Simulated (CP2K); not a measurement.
# C2H6S (dimethyl sulfide) at r2SCAN/cc-pVDZ

Wanted: the energy of C2H6S (dimethyl sulfide). 

The results are computed with CP2K 2026.2.

**The experiment to reproduce.**

NIST CCCBDB quotes, for the gas: dipole moment 1.5 D.

The runs below are set against these values where they give the same quantity.

### 1 The system as given

The species is C2H6S (9 atoms), meant as a singlet with charge 0. SMILES: `CSC`. Geometry: relaxed at PBE0-D4/def2-TZVP.

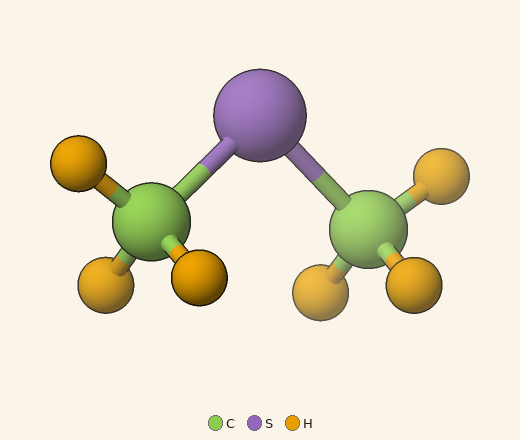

The structure, seen from a chosen angle (carbon green, sulfur purple, hydrogen amber).

### 2 The energy at r2SCAN/cc-pVDZ

The input, run.inp:

```
&GLOBAL
   PROJECT_NAME run
   RUN_TYPE ENERGY
   PRINT_LEVEL MEDIUM
&END GLOBAL
&FORCE_EVAL
   METHOD QUICKSTEP
   &DFT
      BASIS_SET_FILE_NAME ./cc_pvdz.basis
      POTENTIAL_FILE_NAME POTENTIAL
      CHARGE 0
      MULTIPLICITY 1
      &QS
         METHOD GAPW
         EPS_DEFAULT 1.0E-10
      &END QS
      &MGRID
         CUTOFF 280
         REL_CUTOFF 50
         NGRIDS 4
      &END MGRID
      &POISSON
         PERIODIC NONE
         POISSON_SOLVER MULTIPOLE
      &END POISSON
      &SCF
         SCF_GUESS ATOMIC
         EPS_SCF 1.0E-07
         MAX_SCF 80
         ADDED_MOS 5
         &DIAGONALIZATION
            ALGORITHM STANDARD
         &END DIAGONALIZATION
         &MIXING
            METHOD DIRECT_P_MIXING
            ALPHA 0.4
         &END MIXING
      &END SCF
      &XC
         &XC_FUNCTIONAL
            &MGGA_X_R2SCAN
            &END MGGA_X_R2SCAN
            &MGGA_C_R2SCAN
            &END MGGA_C_R2SCAN
         &END XC_FUNCTIONAL
      &END XC
      &PRINT
         &MOMENTS
            PERIODIC F
            REFERENCE COM
            MAX_MOMENT 1
         &END MOMENTS
         &MO ON
            ENERGIES T
            OCCUPATION_NUMBERS T
            NDIGITS 6
            &EACH
               QS_SCF 0
            &END EACH
            ADD_LAST NUMERIC
         &END MO
         &LOWDIN ON
         &END LOWDIN
         &HIRSHFELD OFF
         &END HIRSHFELD
      &END PRINT
   &END DFT
   &SUBSYS
      &CELL
         ABC [angstrom] 9.7 10.5 10.2
         PERIODIC NONE
      &END CELL
      &COORD
         SCALED T
         C    0.46127320   0.60814286   0.43136765
         S    0.59543814   0.49078095   0.42122059
         C    0.56410825   0.40716190   0.57181863
         H    0.35958247   0.56360000   0.43389706
         H    0.46851031   0.66710476   0.34363235
         H    0.47441753   0.66882857   0.51740686
         H    0.46133505   0.36474286   0.57283824
         H    0.64041753   0.33117143   0.57841667
         H    0.57613918   0.46998095   0.65636765
      &END COORD
      &KIND C
         BASIS_SET cc-pVDZ
         POTENTIAL ALL
         LEBEDEV_GRID 194
         RADIAL_GRID 100
      &END KIND
      &KIND S
         BASIS_SET cc-pVDZ
         POTENTIAL ALL
         LEBEDEV_GRID 194
         RADIAL_GRID 100
      &END KIND
      &KIND H
         BASIS_SET cc-pVDZ
         POTENTIAL ALL
         LEBEDEV_GRID 194
         RADIAL_GRID 100
      &END KIND
   &END SUBSYS
&END FORCE_EVAL
```

The run is started by

```sh
$ OMP_NUM_THREADS=1 cp2k.psmp -i run.inp > run.out 2>&1
```

Standard output:

```text
CP2K| version string:                                       CP2K version 2026.2
[...]
 GLOBAL| Method name                                                        CP2K
[...]
 GLOBAL| Run type                                                         ENERGY
[...]
 DFT| Spin restricted Kohn-Sham (RKS) calculation                            RKS
 DFT| Multiplicity                                                             1
[...]
 DFT| Charge                                                                   0
[...]
 FUNCTIONAL| MGGA_X_R2SCAN:
[...]
 FUNCTIONAL| MGGA_C_R2SCAN:
[...]
 QS| Method:                                                                GAPW
[...]
 QS| Density cutoff [a.u.]:                                                140.0
[...]
 QS| Relative density cutoff [a.u.]:                                        25.0
[...]
                             - Atoms:                                          9
[...]
                             - Spherical basis functions:                     76
[...]
 Number of electrons:                                                         34
[...]
     1 P_Mix/Diag. 0.40E+00    1.2     0.89484347      -478.2376283231 -4.78E+02
[...]
    15 DIIS/Diag.  0.36E-07    1.3     0.00000004      -477.9310023038 -3.61E-11
  *** SCF run converged in    15 steps ***
[...]
  Overlap energy of the core charge distribution:               0.00000510083455
  Self energy of the core charge distribution:               -238.63182912015878
  Core Hamiltonian energy:                                   -239.95319887341665
  Hartree energy:                                              72.65123752061199
  Exchange-correlation energy:                                -10.74340885325052
[...]
                     Mulliken Population Analysis
 #  Atom  Element  Kind  Atomic population                           Net charge
       1     C        1          6.146553                             -0.146553
       2     S        2         16.111031                             -0.111031
       3     C        1          6.146146                             -0.146146
       4     H        3          0.933925                              0.066075
       5     H        3          0.928764                              0.071236
       6     H        3          0.935135                              0.064865
       7     H        3          0.935243                              0.064757
       8     H        3          0.928393                              0.071607
       9     H        3          0.934810                              0.065190
 # Total charge                             34.000000                  0.000000
[...]
  Dipole moment [Debye]
    X= -0.1111567E+01 Y=  0.2440813E+00 Z=  0.1129419E+01  Total=      1.6033542
 ENERGY| Total FORCE_EVAL ( QS ) energy [hartree]           -477.931002303768992
[...]
```

Wall time 20 s (1 thread of Arm Neoverse V2, shared host); peak memory 0.61 GiB.

### 3 Outcome

Level: r2SCAN/cc-pVDZ.

| quantity | value |
| --- | --- |
| total energy | -477.93100 Eh |
| dipole moment | 1.60 D |
| HOMO energy | -5.12 eV |
| LUMO energy | 0.86 eV |
| HOMO–LUMO gap | 5.98 eV |

**Reading.** Experiment gives 1.50 D for the dipole moment (NIST CCCBDB), so the computed value is 0.10 D (7 %) too high.
